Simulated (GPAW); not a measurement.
**Be2C (Fm-3m): how ε∞ follows the gap**

The empty bands of Be2C (Fm-3m) are shifted up rigidly by Δ, and ε∞ is computed for each shift.

Cell: a, b, c = 3.062, 3.062, 3.062 Å (primitive vectors), 3 atoms.

Method: GPAW 26.7.0, PBE, RPA, k-mesh 17×17×17, local fields up to 50 eV, Lorentzian half width 0.15 eV.

Launch of the response step: `OMP_NUM_THREADS=1 python df.py`. The series took 53 s in all, its band step included, on 1 thread of Arm Neoverse V2, on a shared host.

```tsv
Δ (eV)	ε∞
0.00	6.646
0.40	6.378
0.80	6.137
1.20	5.915
1.60	?
2.00	5.530
```

With one effective transition at E₀ and fixed dipole strength, ε∞ − 1 = A/(E₀ + Δ), so 1/(ε∞ − 1) is linear in Δ.

Working, on the rows shown:

| x = Δ (eV) | y = 1/(ε∞ − 1) |
| --- | --- |
| 0 | 0.177117 |
| 0.4 | 0.185943 |
| 0.8 | 0.194666 |
| 1.2 | 0.203459 |
| 2 | 0.220751 |

Means: x̄ = 0.88, ȳ = 0.19639. Σ(x − x̄)(y − ȳ) = 0.05166, Σ(x − x̄)² = 2.368. Slope = 0.05166 / 2.368 = 0.02182; intercept = ȳ − slope · x̄ = 0.17719. Turned back into ε∞, the line misses the rows shown by at most 0.0023.

Q: Predict the last column of the withheld row from the fit.

A: At x = 1.6 the line gives y = 0.21209, that is 5.715. The run gave 5.715, so the interpolation holds to the digits printed.

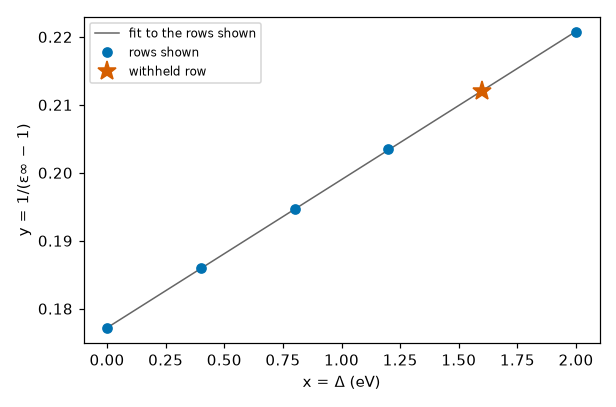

Refitted with all rows, the slope is 0.02181 and the intercept 0.17719. These give E₀ = intercept/slope = 8.1 eV, far above the least direct gap of 4.11 eV: most of the screening comes from transitions well over the edge. Over the first step ε∞ falls by 10 % per eV. The cell comes from an older database entry, whose edges can be off by a per cent or so. Excitons are left out; PBE gaps are as a rule too small. The values come from a sum over the points of one k-mesh and carry its error, which grows as the direct gap shrinks. The local-field cutoff holds few shells of reciprocal vectors for this small cell, so ε∞ can read a few per cent high.

[Logs are printed without paths, hosts, clocks, repeated set-up lines and the standing remarks that a program may print on its own settings, such as how far it seeks lower states.]
